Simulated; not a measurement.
# GdRh₃B₂: crystal structure

GdRh₃B₂ (space group P6/mmm, No. 191); a = 5.359 Å and c = 3.120 Å. This is the relaxed structure, by PBEsol.

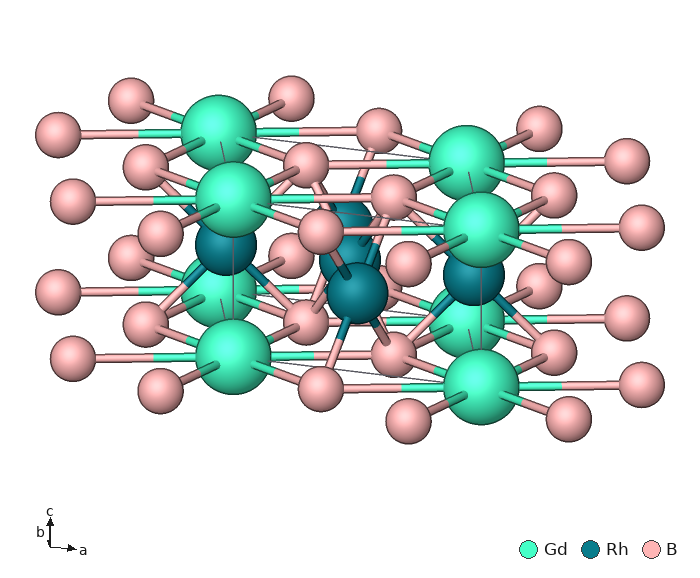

Atoms beyond the cell are drawn where they complete the neighbours of those inside.

Each Gd has six B neighbours, 3.09 Å away. Each Rh has four B neighbours, 2.20 Å away, in a flat square. Each B is bound to three Gd and six Rh. The bonds link all atoms into one three-dimensional net.

With 1 formula unit in a cell of 77.6 Å³ the density is 10.44 g/cm³.

The run (cell relaxation, PBEsol, spin-polarised, GdB2Rh3, 6 atoms, k-mesh 6×6×10, cutoff 420 eV) took 12 s on 4 threads of AMD EPYC 9R45 (Zen 5), shared host.
